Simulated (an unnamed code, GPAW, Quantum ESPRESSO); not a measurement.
# The valence band of MgTe as photoemission sees it, part 2 of 7

Wanted: projected DOS of MgTe, weighted into photoemission and X-ray emission spectra, at several levels of theory.

unnamed code, Quantum ESPRESSO 7.5 and GPAW 26.7.0; DFT, PBE, plane-wave PAW, default files, scalar-relativistic (the session's first sound run).

So far. Step 2 (The base run): At this level the gap is 2.56 eV on the path.

**3. With spin–orbit coupling**

This step: DFT, PBE, plane-wave PAW, default files, with spin-orbit coupling (unnamed code).

Spin–orbit coupling splits and shifts levels of heavy atoms, so the bands are solved again with spinors.

input.yaml reads:

```yaml
crystal:
  lattice:
    - [4.52, 0.0, 0.0]
    - [-2.26, 3.9144348251, 0.0]
    - [0.0, 0.0, 7.33]
  atoms:
    - { symbol: Te, position: [0.6666666667, 0.3333333333, 0.885] }
    - { symbol: Te, position: [0.3333333333, 0.6666666667, 0.385] }
    - { symbol: Mg, position: [0.6666666667, 0.3333333333, 0.5] }
    - { symbol: Mg, position: [0.3333333333, 0.6666666667, 0.0] }
kpoints:
  mp_grid: { grid: [6, 6, 4] }
  band_path:
    path:
      - [[0.0, 0.0, 0.0], [0.5, 0.0, 0.0], [0.333333, 0.333333, 0.0], [0.0, 0.0, 0.0], [0.0, 0.0, 0.5], [0.5, 0.0, 0.5], [0.333333, 0.333333, 0.5], [0.0, 0.0, 0.5]]
      - [[0.5, 0.0, 0.5], [0.5, 0.0, 0.0]]
      - [[0.333333, 0.333333, 0.5], [0.333333, 0.333333, 0.0]]
    npoints: 10
scf:
  occupations: { method: fermi_dirac, width: 0.02 }
  n_extra_bands: 24
hamiltonian:
  xc: pbe
  pseudopotentials: { kind: paw_fr }
output:
  forces: true
  stress: true
  dos:
    projected: true
    de: 0.05
    e_range: [-28, 12]
    nscf_kmesh: { grid: [12, 12, 6] }
    method: { smearing: { sigma: 0.08, scheme: gaussian } }
  fatbands: true
magnetization:
  noncollinear: true
  spin_orbit: true
```

Run with:

```
dft run input.yaml --threads 2 --pin off --max-ram 6144MiB --backend cpu --events-out ev --progress --plain --runs-dir out
```

Numbers of over 12 decimals in the logs are rounded to 6 here.

The program printed:

```text
[...]
non-collinear run that drives no moment, with spin-orbit: no starting moment large enough to seed its density (crystal.atoms[].spin), no starting occupations that ask for one, no magnetisation constraint and no magnetic field, so the semilocal B_xc is pinned to zero
Crystal: 4 atoms, lattice volume = 129.691 Å³
Basis set: ecut = 420 eV, 2539 PW (Γ), exchange–correlation on 64×64×100 points (8 copies of the dense FFT grid, shifted against one another)
Bands: 76, of which v1, the nominal top of the filled ones, is band 52 counted from 1 (51 counted from 0)
Symmetry: 12 space group operations + 12 with time reversal
[...]
k-points: 21 of 144 (time reversal used)
Projection manifold: j_resolved (fully-relativistic pseudo-atomic orbitals)
[...]
SCF iter   1: F=—  HF=-17816.579239 eV  |F-HF|=—  |Δ(HF+E_count)|=         —  Δρ=2.86e-2  dr2=7.76e-1  dr2_m=0.00e0 (ungated)  ethr=3.10e-3  |M|=0.00e0 ∫|m|=0.00e0 μB  |m|>n=0.0e0 m-floor=0.0e0 τ_xc=0.0e0  β_m=0.30  ⟨swp⟩=8.9  Hψ=9197  notcnv=0  defer=164
[...]
spin=Noncollinear: Resta preconditioning applied to the charge; magnetization (m_x, m_y, m_z) channels mix plain (no charge-response kernel on spin).
SCF iter   2: F=—  HF=-17816.486745 eV  |F-HF|=—  |Δ(HF+E_count)|=   9.25e-2  Δρ=1.99e-2  dr2=4.08e-1  dr2_m=0.00e0 (ungated)  ethr=1.49e-3  |M|=0.00e0 ∫|m|=0.00e0 μB  |m|>n=0.0e0 m-floor=0.0e0 τ_xc=0.0e0  β_m=0.64  ⟨swp⟩=2.0  Hψ=1972  notcnv=0  defer=369
[...]
SCF iter   8: F=-17816.467210 eV  HF=-17816.467210 eV  |F-HF|=1.34e-8  |Δ(HF+E_count)|=   2.16e-6  Δρ=3.58e-6  dr2=1.57e-8  dr2_m=0.00e0 (ungated)  ethr=1.92e-10  |M|=0.00e0 ∫|m|=0.00e0 μB  |m|>n=0.0e0 m-floor=0.0e0 τ_xc=0.0e0  ⟨swp⟩=13.4  Hψ=9599  notcnv=0
SCF 1 converged in 8 iterations: F = -17816.467210 eV  dr2 = 1.57e-8
[...]
NSCF: frozen V_eff on 93 k-points
[...]
SCF converged after 8 iterations
Magnetization: |M| = 0.0000 μB,  M = (+0.0000, +0.0000, +0.0000) μB
Absolute magnetization: 0.0000 μB (∫|m|)
  site 0: m = (+0.0000, +0.0000, +0.0000) μB, |m| = 0.0000 μB  (R = 1.13 Å)
  site 1: m = (+0.0000, +0.0000, +0.0000) μB, |m| = 0.0000 μB  (R = 1.13 Å)
  site 2: m = (+0.0000, +0.0000, +0.0000) μB, |m| = 0.0000 μB  (R = 1.13 Å)
  site 3: m = (+0.0000, +0.0000, +0.0000) μB, |m| = 0.0000 μB  (R = 1.13 Å)
Free energy (F): -17816.467210 eV
[...]
Internal energy: -17816.467210 eV  (E = F + TS)
E sigma→0 (E₀):  -17816.467210 eV
Fermi energy:    6.215155 eV
[...]
--- Forces (eV/Å), atoms counted from 1 ---
  atom   1  Te     0.00000000    -0.00000000    -0.23257876
  atom   2  Te    -0.00000000    -0.00000000    -0.23257876
  atom   3  Mg     0.00000000     0.00000000     0.23259717
  atom   4  Mg     0.00000000    -0.00000000     0.23259717
  max |Σ_I F_I| component: 3.68e-5 eV/Å
--- Stress (GPa, compression-positive) ---
        2.888240       0.000000      -0.000000
        0.000000       2.888240      -0.000000
        0.000000      -0.000000       1.503712
  P = ⅓ Tr σ = 2.4267 GPa (24.267 kbar)
--- Band table (eV; the first three rows and the last of 21) ---
  k-point 0: bands = [... 48 lower, 4.9389, 4.9389, 5.0461, 5.0461, 7.3841, 7.3841, 7.7350, 7.7350, ... 20 higher]
  k-point 1: bands = [... 48 lower, 4.5099, 4.5099, 4.8530, 4.8530, 7.8995, 7.8995, 8.0858, 8.0858, ... 20 higher]
  k-point 2: bands = [... 48 lower, 4.6581, 4.6581, 4.6581, 4.6581, 8.2786, 8.2786, 8.2786, 8.2786, ... 20 higher]
  k-point 20: bands = [... 48 lower, 4.0702, 4.0702, 4.2095, 4.2095, 8.6750, 8.6750, 8.6895, 8.6895, ... 20 higher]
```

Run time: 3.5 min. Hardware: 2 threads of Arm Neoverse V2, shared host; peak memory 1.1 GiB; 6.9 min of CPU time.

Numbers from this step:

| Item | Value |
| --- | --- |
| free energy | -17816.4672 eV |
| Fermi energy | 6.215 eV |
| pressure | 2.427 GPa |
| gap on the k-mesh | 2.338 eV |
| gap on the path | 2.338 eV |
| least direct gap on the path | 2.338 eV |

Electronic bands along the path, in eV, zero at the valence-band maximum; v1 is the highest filled band, c1 the lowest empty one:

```csv
point,v4,v3,v2,v1,c1,c2,c3,c4
Γ,-0.11,-0.11,0.00,0.00,2.34,2.34,2.69,2.69
M,-1.39,-1.39,-0.75,-0.75,2.81,2.81,3.60,3.60
K,-1.84,-1.62,-1.57,-1.57,3.24,3.24,5.27,5.60
Γ,-0.11,-0.11,0.00,0.00,2.34,2.34,2.69,2.69
A,-0.39,-0.39,-0.39,-0.39,3.23,3.23,3.23,3.23
L,-1.02,-1.02,-1.02,-1.02,2.96,2.96,2.96,2.96
H,-0.98,-0.98,-0.84,-0.84,3.63,3.63,3.64,3.64
A,-0.39,-0.39,-0.39,-0.39,3.23,3.23,3.23,3.23
jump to L,-1.02,-1.02,-1.02,-1.02,2.96,2.96,2.96,2.96
M,-1.39,-1.39,-0.75,-0.75,2.81,2.81,3.60,3.60
jump to H,-0.98,-0.98,-0.84,-0.84,3.63,3.63,3.64,3.64
K,-1.84,-1.62,-1.57,-1.57,3.24,3.24,5.27,5.60
```

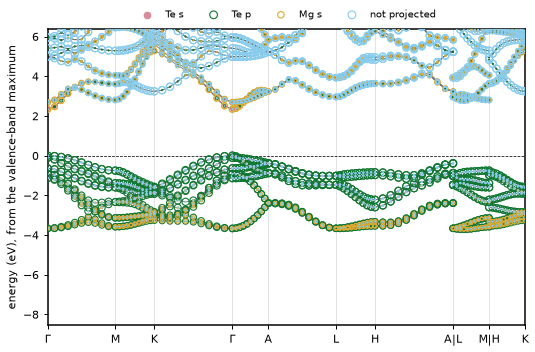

Electronic bands along the path; dots are coloured as in the legend, and their area grows with the weight.

The DOS has structure finer than the step of the table below, so its rows give means over 2 eV, whole bins alone (the curve runs from -12.3 to 8.00 eV). Peaks (eV: height): total -9.9: 9.46, -3.4: 5.39, -1.0: 5.57, 5.3: 5.07; Te 5p -3.4: 3.97, -1.4: 5.18, -1.0: 5.33; Te 5s -9.9: 8.97; Mg 3s -10.0: 0.657, -3.4: 1.30, 3.6: 1.23, 4.6: 0.742; Mg 3p* 5.3: 4.30, 6.7: 3.96, 7.3: 3.20, 7.7: 3.37.

* holds the states left over by the projection beside any projected weight of its own. The DOS by E, zero at the valence-band maximum; means over each step; values in states/eV/cell:

```csv
E (eV),total,Te 5p,Te 5s,Mg 3s,Mg 3p*
-10,2.00,0.00701,1.79,0.194,0.00644
-8,0,0,0,0,0
-6,0,0,0,0,0
-4,1.42,1.06,0.0263,0.325,0.0119
-2,3.32,3.04,0.0402,0.150,0.0867
0,1.26,1.21,0.00316,0.00889,0.0372
2,0.132,0.0137,0.00785,0.0462,0.0645
4,3.21,0.322,0.0909,0.733,2.07
6,3.59,0.169,0.0206,0.290,3.11
```

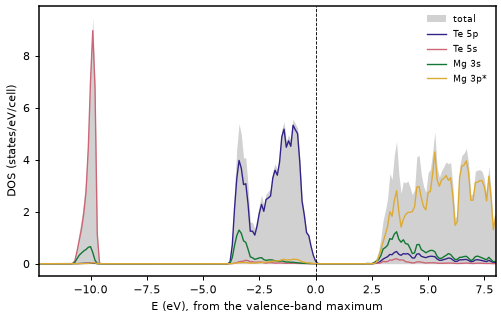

DOS against E.

The two runs compared:

```csv
quantity,this run,base run,difference
gap on the path (eV),2.3379,2.5615,-0.224
least direct gap on the path (eV),2.3379,2.5615,-0.224
gap on the k-mesh (eV),2.3379,2.5615,-0.224
```

The two runs differ clearly in the gap on the path: 2.34 eV against 2.56 eV.

**4. With LDA**

This step: DFT, LDA, plane-wave PAW, default files, scalar-relativistic (unnamed code).

The run is repeated with LDA on the same cell, to see how much the levels hang on the functional.

input.yaml: that of step 3 with these lines changed.

```diff
@@ -20,6 +20,6 @@
   occupations: { method: fermi_dirac, width: 0.02 }
-  n_extra_bands: 24
+  n_extra_bands: 12
 hamiltonian:
-  xc: pbe
-  pseudopotentials: { kind: paw_fr }
+  xc: lda
+  pseudopotentials: { kind: paw }
 output:
@@ -32,6 +32,2 @@
     nscf_kmesh: { grid: [12, 12, 6] }
-    method: { smearing: { sigma: 0.08, scheme: gaussian } }
   fatbands: true
-magnetization:
-  noncollinear: true
-  spin_orbit: true
```

The program printed:

```text
[...]
Crystal: 4 atoms, lattice volume = 129.691 Å³
Basis set: ecut = 420 eV, 2539 PW (Γ)
Bands: 38, of which v1, the nominal top of the filled ones, is band 26 counted from 1 (25 counted from 0)
Symmetry: 12 space group operations
[...]
k-points: 21 of 144 (time reversal used)
[...]
SCF iter   1: F=—  HF=-17460.978590 eV  |F-HF|=—  |Δ(HF+E_count)|=         —  Δρ=5.05e-3  dr2=1.23e-2  ethr=1.77e-3  ⟨swp⟩=7.6  Hψ=3998  notcnv=0  defer=17
[...]
SCF iter   6: F=-17460.969646 eV  HF=-17460.969646 eV  |F-HF|=4.32e-9  |Δ(HF+E_count)|=   2.59e-7  Δρ=3.28e-6  dr2=2.62e-8  ethr=1.92e-10  ⟨swp⟩=10.8  Hψ=4102  notcnv=0
SCF 1 converged in 6 iterations: F = -17460.969646 eV  dr2 = 2.62e-8
[...]
SCF converged after 6 iterations
Free energy (F): -17460.969646 eV
[...]
Internal energy: -17460.969646 eV  (E = F + TS)
E sigma→0 (E₀):  -17460.969646 eV
Fermi energy:    5.722315 eV
[...]
--- Forces (eV/Å), atoms counted from 1 ---
  atom   1  Te     0.00000000    -0.00000000    -0.21928546
  atom   2  Te    -0.00000000    -0.00000000    -0.21928546
  atom   3  Mg    -0.00000000     0.00000000     0.21929303
  atom   4  Mg     0.00000000    -0.00000000     0.21929303
  max |Σ_I F_I| component: 1.51e-5 eV/Å
--- Stress (GPa, compression-positive) ---
        0.290935       0.000000       0.000000
        0.000000       0.290935      -0.000000
       -0.000000      -0.000000      -0.907620
  P = ⅓ Tr σ = -0.1086 GPa (-1.086 kbar)
--- Band table (eV; the first three rows and the last of 21) ---
  k-point 0: bands = [... 22 lower, 3.9117, 4.4135, 4.4135, 4.5637, 6.8808, 7.3222, 9.7096, 9.7096, ... 8 higher]
  k-point 1: bands = [... 22 lower, 3.9786, 3.9786, 4.3328, 4.3328, 7.4848, 7.6098, 9.7404, 9.7404, ... 8 higher]
  k-point 2: bands = [... 22 lower, 4.1489, 4.1489, 4.1489, 4.1489, 7.8493, 7.8493, 9.9628, 9.9628, ... 8 higher]
  k-point 20: bands = [... 22 lower, 2.3746, 2.3746, 3.8684, 3.8684, 8.3156, 8.3156, 9.5562, 9.5562, ... 8 higher]
```

The job ended after 30 s (2 threads; peak memory 0.47 GiB; 60 s of CPU time).

Numbers from this step:

| Property | Result |
| --- | --- |
| free energy | -17460.9696 eV |
| Fermi energy | 5.722 eV |
| pressure | -0.1086 GPa |
| gap on the k-mesh | 2.317 eV |
| share of occupied states in no projected shell | 0.0179 of the occupied states in the window |
| gap on the path | 2.317 eV |
| least direct gap on the path | 2.317 eV |

The electronic bands at the labelled points (eV, zero at the valence-band maximum; v1 is the highest filled band, c1 the lowest empty one):

```csv
point,v4,v3,v2,v1,c1,c2,c3,c4
Γ,-0.65,-0.15,-0.15,0.00,2.32,2.76,5.15,5.15
M,-2.11,-1.43,-1.09,-0.61,2.91,3.70,4.16,5.45
K,-2.63,-1.59,-1.53,-1.53,3.34,5.70,5.70,5.95
Γ,-0.65,-0.15,-0.15,0.00,2.32,2.76,5.15,5.15
A,-0.41,-0.41,-0.41,-0.41,3.29,3.29,5.40,5.40
L,-1.06,-1.06,-0.98,-0.98,3.04,3.04,4.07,4.07
H,-2.19,-2.19,-0.69,-0.69,3.75,3.75,4.99,4.99
A,-0.41,-0.41,-0.41,-0.41,3.29,3.29,5.40,5.40
jump to L,-1.06,-1.06,-0.98,-0.98,3.04,3.04,4.07,4.07
M,-2.11,-1.43,-1.09,-0.61,2.91,3.70,4.16,5.45
jump to H,-2.19,-2.19,-0.69,-0.69,3.75,3.75,4.99,4.99
K,-2.63,-1.59,-1.53,-1.53,3.34,5.70,5.70,5.95
```

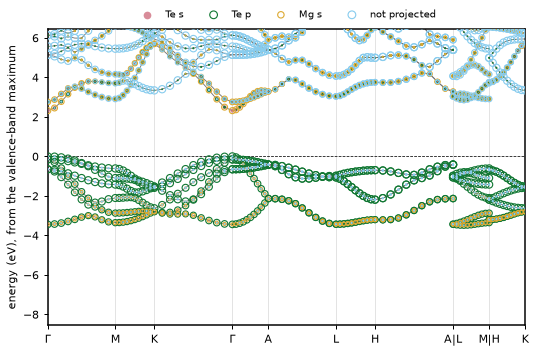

Electronic bands along the path; dots are coloured as in the legend, and their area grows with the weight.

This run's widths, added to any smearing of the DOS itself: Gaussian 0.1 eV, Lorentzian 0.05 eV plus 0.05 an eV of depth. Intensity against binding energy, zero at the valence-band maximum; values in % of the maximum within 13 eV:

```csv
binding energy (eV),21.2 eV,60 eV,600 eV,1486.7 eV,5950 eV
-1,0.583,0.703,0.662,0.653,0.600
0,4.29,4.42,4.38,4.37,3.87
1,77.4,78.6,77.9,77.7,68.3
2,39.4,43.9,41.4,40.9,36.1
3,48.9,72.5,57.3,54.1,46.8
4,1.96,2.99,2.44,2.32,2.09
5,0.526,1.06,0.892,0.851,0.876
6,0.264,0.900,0.773,0.735,0.856
7,0.171,1.22,1.06,1.00,1.26
8,0.145,2.52,2.18,2.07,2.71
9,0.253,10.6,9.28,8.79,11.7
10,1.55,81.0,69.5,65.6,87.5
11,0.203,8.02,6.73,6.32,8.36
12,-,-,-,-,-
```

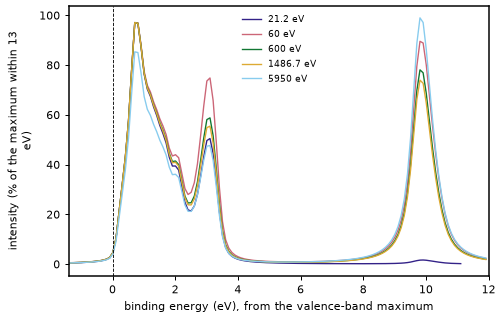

Intensity against binding energy.

Maxima picked by a test of local sharpness, so broad peaks and shoulders can be missing; peaks within 0.45 eV of a curve's cut are left out. Valence peaks, by row:

```csv
photon energy (eV),binding energy (eV),height (% of the maximum within 13 eV),main shell,its share (%)
21.2,3.086,51.17,Te 5p,96.99
21.2,2.036,39.57,Te 5p,99.26
21.2,0.7357,100,Te 5p,99.87
60,9.836,90.69,Te 5s,92.27
60,3.086,75.89,Te 5p,62.71
60,2.036,44.24,Te 5p,85.11
60,0.7357,100,Te 5p,95.77
600,9.836,78.94,Te 5s,96.93
600,3.086,59.65,Te 5p,82.49
600,2.036,41.64,Te 5p,93.51
600,0.7357,100,Te 5p,99.01
1487,9.836,74.73,Te 5s,97.95
1487,3.086,56.28,Te 5p,87.73
1487,2.036,41.07,Te 5p,95.12
1487,0.7357,100,Te 5p,99.35
5950,9.836,100,Te 5s,99.15
5950,3.086,48.42,Te 5p,89.57
5950,2.036,36.26,Te 5p,94.63
5950,0.7357,87.88,Te 5p,99.3
```

Spectra as before, but with a recipe of its own (widths, and in some runs the light), which changes peak heights and what is resolved: Gaussian 0.1 eV, Lorentzian 0.05 eV plus 0.05 times the binding energy, unpolarised light, analyser at 90°, Fermi edge at 20 K; some photon energies differ too.

The two runs compared:

```csv
quantity,this run,base run,difference
gap on the path (eV),2.3172,2.5615,-0.244
least direct gap on the path (eV),2.3172,2.5615,-0.244
gap on the k-mesh (eV),2.3172,2.5615,-0.244
```

One result that differs is the gap on the k-mesh, 2.32 eV against 2.56 eV.

At this level the gap is 2.32 eV on the path.

**5. A coarser DOS mesh**

This step: DFT, PBE, plane-wave PAW, default files, scalar-relativistic (unnamed code).

A coarser mesh is cheaper; this run shows what it does to the DOS.

input.yaml, the sections that differ from step 4:

```yaml
kpoints:
  mp_grid: { grid: [6, 6, 4] }
hamiltonian:
  xc: pbe
  pseudopotentials: { kind: paw }
output:
  forces: true
  stress: true
  dos:
    projected: true
    de: 0.05
    e_range: [-28, 12]
    nscf_kmesh: { grid: [6, 6, 4] }
# crystal, scf: as in step 4
```

The program printed:

```text
[...]
Crystal: 4 atoms, lattice volume = 129.691 Å³
Basis set: ecut = 420 eV, 2539 PW (Γ), exchange–correlation on 64×64×100 points (8 copies of the dense FFT grid, shifted against one another)
Bands: 38, of which v1, the nominal top of the filled ones, is band 26 counted from 1 (25 counted from 0)
Symmetry: 12 space group operations
[...]
k-points: 21 of 144 (time reversal used)
[...]
SCF iter   1: F=—  HF=-17810.981242 eV  |F-HF|=—  |Δ(HF+E_count)|=         —  Δρ=8.11e-4  dr2=1.28e-3  ethr=1.77e-3  ⟨swp⟩=8.0  Hψ=3994  notcnv=0  defer=17
[...]
SCF iter   6: F=-17810.978008 eV  HF=-17810.978008 eV  |F-HF|=3.46e-9  |Δ(HF+E_count)|=   2.24e-7  Δρ=4.44e-6  dr2=1.96e-8  ethr=1.92e-10  ⟨swp⟩=9.4  Hψ=4400  notcnv=0
SCF 1 converged in 6 iterations: F = -17810.978008 eV  dr2 = 1.96e-8
[...]
SCF converged after 6 iterations
Free energy (F): -17810.978008 eV
[...]
Internal energy: -17810.978008 eV  (E = F + TS)
E sigma→0 (E₀):  -17810.978008 eV
Fermi energy:    6.099367 eV
[...]
--- Forces (eV/Å), atoms counted from 1 ---
  atom   1  Te     0.00000000    -0.00000000    -0.23324070
  atom   2  Te    -0.00000000    -0.00000000    -0.23324070
  atom   3  Mg    -0.00000000     0.00000000     0.23326429
  atom   4  Mg     0.00000000    -0.00000000     0.23326429
  max |Σ_I F_I| component: 4.72e-5 eV/Å
--- Stress (GPa, compression-positive) ---
        2.873105       0.000000       0.000000
        0.000000       2.873105      -0.000000
        0.000000      -0.000000       1.486519
  P = ⅓ Tr σ = 2.4109 GPa (24.109 kbar)
--- Band table (eV; the first three rows and the last of 21) ---
  k-point 0: bands = [... 22 lower, 4.1663, 4.6672, 4.6672, 4.8185, 7.3801, 7.7335, 10.0363, 10.0363, ... 8 higher]
  k-point 1: bands = [... 22 lower, 4.2332, 4.2332, 4.5866, 4.5866, 7.8977, 8.0786, 10.0644, 10.0644, ... 8 higher]
  k-point 2: bands = [... 22 lower, 4.4030, 4.4030, 4.4030, 4.4030, 8.2757, 8.2757, 10.2830, 10.2830, ... 8 higher]
  k-point 20: bands = [... 22 lower, 2.6572, 2.6572, 4.1263, 4.1263, 8.6820, 8.6820, 9.9423, 9.9423, ... 8 higher]
```

Run time: 7.2 s. Hardware: 2 threads; peak memory 0.38 GiB; 14 s of CPU time.

This step gave:

* free energy: -17810.9780 eV
* Fermi energy: 6.099 eV
* pressure: 2.411 GPa
* gap on the k-mesh: 2.562 eV
* share of occupied states in no projected shell: 0.0177 of the occupied states in the window

(Part 2 of 7 ends here.)

[Logs are printed without paths, hosts, clocks, repeated set-up lines and the standing remarks that a program may print on its own settings, such as how far it seeks lower states.]

[Hosts, paths, dates, database ids (printed as entryN), source tags and the programs' standing remarks are cut or masked in the printed files.]

[Maps of the electrostatic potential energy from the unnamed code leave out the sawtooth potential of an applied field or a dipole correction, so their vacuum need not be flat; work functions include it.]

[Peak lists hold at most the 14 tallest peaks of each spectrum; further lines can be left out.]
